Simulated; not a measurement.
# Al9O: the cost of one run

Program: an electronic-structure code. Level of theory: DFT PBE, scalar-relativistic, plane waves, PAW. These are calculated values, not measurements.

4 further runs of the same task are left out: 4 set aside as unsound or not needed.

## Step 1: The structure to begin with

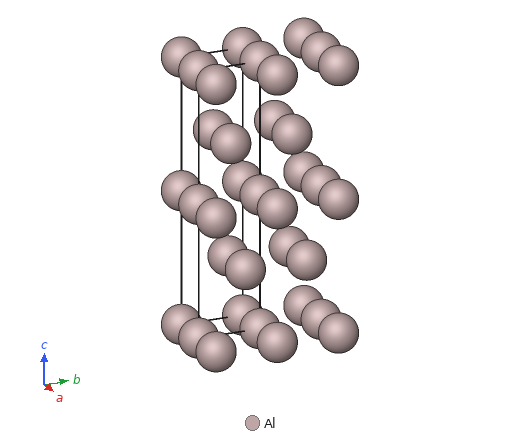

Start, viewed slightly off an axis; aluminium light grey. 2×2×1 cells are drawn. Atoms on the faces are drawn again on the opposite ones.

Structure file:

```
Al
1.0
     2.85354    0.00000    0.00000
    -1.42677    2.47124    0.00000
     0.00000    0.00000    9.38146
Al
4
Direct
  0.00000 0.00000 0.00000
  0.33333 0.66667 0.25000
  0.00000 0.00000 0.50000
  0.66667 0.33333 0.75000
```

It goes back to an entry of the Materials Project, which need not be the stable form.

This cell was relaxed beforehand with the same method: volume 16.54 Å³/atom, gap on the mesh none (metal).

## Step 4: Setting up the map

Atoms count from 1 in the order of the input.

O is moved over the surface cell; relaxed at each place: the height of the adsorbate's atoms; substrate rigid; the origin of the map has the adsorbate above Al9.

The axes are (1) position of O10 along the first surface vector, from above Al9: 6 values from 0.000 to 0.833, periodic; (2) position of O10 along the second surface vector, from above Al9: 6 values from 0.000 to 0.833, periodic.

Relaxed at each point: the height of the adsorbate's atoms; substrate rigid. Points are written as (first, second).

The two vectors of the plane (Å): (2.853, 0.000, 0.000); (-1.427, 2.471, 0.000).

(The set-up runs are not shown.)

## Step 5: Grid point (0/6, 0/6) of the map's two axes

Contents of input.yaml:

```yaml
crystal:
  lattice:
    - [2.8535431555, 0.0, 0.0]
    - [-1.4267715777, 2.4712408634, 0.0]
    - [0.0, 0.0, 34.2605579378]
  atoms:
    - { symbol: Al, position: [0.3333333333, 0.6666666667, 0.116752331] }
    - { symbol: Al, position: [0.0, 0.0, 0.1852090283] }
    - { symbol: Al, position: [0.6666666667, 0.3333333333, 0.2536657256] }
    - { symbol: Al, position: [0.0, 0.0, 0.3221224229] }
    - { symbol: Al, position: [0.3333333333, 0.6666666667, 0.3899858424] }
    - { symbol: Al, position: [0.0, 0.0, 0.457816857] }
    - { symbol: Al, position: [0.6666666667, 0.3333333333, 0.5268325032] }
    - { symbol: Al, position: [0.0, 0.0, 0.5950901729] }
    - { symbol: Al, position: [0.3333333333, 0.6666666667, 0.6643370484] }
    - { symbol: O, position: [0.3333333333, 0.6666666667, 0.719210644] }
basis:
  ecutwfc: 420
kpoints:
  mp_grid: { grid: [9, 9, 1] }
hamiltonian:
  xc: pbe
  pseudopotentials: { kind: paw, paw: { folder: soft_1 } }
scf:
  occupations: { method: gaussian, width: 0.1 }
output:
  forces: true
  eigenvalues: true
relax:
  adjacent_minimum: "off"
  f_tol: 0.025
  max_steps: 16
  constraints: [{ sites: [0, 1, 2, 3, 4, 5, 6, 7, 8] }, { sites: [9], fix: xy }]
efield:
  axis: 3
  dipole_correction: true
  ramp_width: 0.04
```

Launch:

```bash
> dft run input.yaml --threads 1 --pin off --max-ram 3072MiB --backend cpu --events-out ev --progress --plain --runs-dir out
```

Q: Estimate wall time and peak memory on 1 thread of Intel Xeon Platinum 8488C (Sapphire Rapids), shared host.

About 28 s, with a peak of 0.46 GiB.
